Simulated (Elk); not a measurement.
System: Zn, space group Im-3m (No. 229).

Structure:
```yaml
crystal:
  lattice:
    - [-1.56904, 1.56904, 1.56904]
    - [1.56904, -1.56904, 1.56904]
    - [1.56904, 1.56904, -1.56904]
  atoms:
    - { symbol: Zn, position: [0.00000, 0.00000, 0.00000] }
```

Calculation (Elk 11.2.3 (patched build)): all-electron LAPW DFT, no spin polarisation; energies at scaled volumes of the given cell, shape and fractions fixed, counted from the fit's minimum, third-order Birch-Murnaghan fit. Level: PBE with D4.

- k mesh: 12×12×12
- occupations: Fermi–Dirac
- smearing width: 0.05 eV
- potentials: APW+lo converged
- program settings: rgkmax 10

Predict the energy against volume. The volume takes the values 14.52, 14.83, 15.14, 15.45, 15.76, 16.07, 16.38 Å³/atom.

A third-order Birch–Murnaghan fit gives V0 = 14.61 Å³/atom, B0 = 71.5 GPa and B′ = 5.0. The energy rises from 0.12 meV/atom at volume 14.52 Å³/atom to 37.96 meV/atom at 16.38 Å³/atom.

```
volume (Å³/atom)  energy (meV/atom)
           14.52               0.12
           14.83               0.72
           15.14               4.02
           15.45               9.64
           15.76              17.32
           16.07              26.85
           16.38              37.96
```

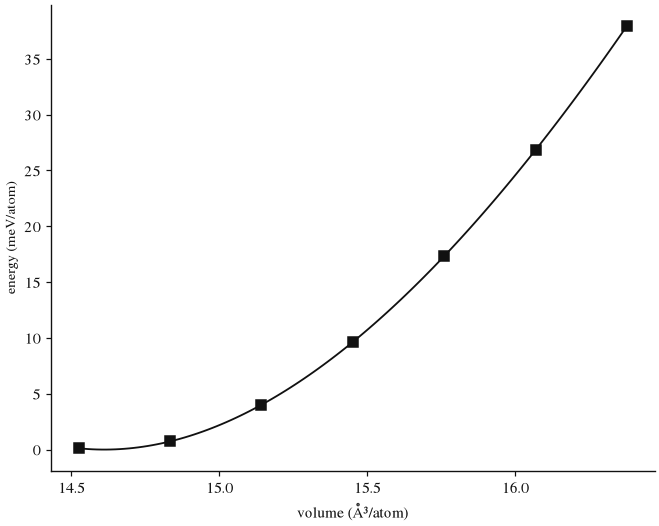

Timing: the PBE+D4 equation of state behind this needed 2.1 min of wall time on 4 threads of Arm Neoverse N1. The host was shared with other jobs, which can slow a run.
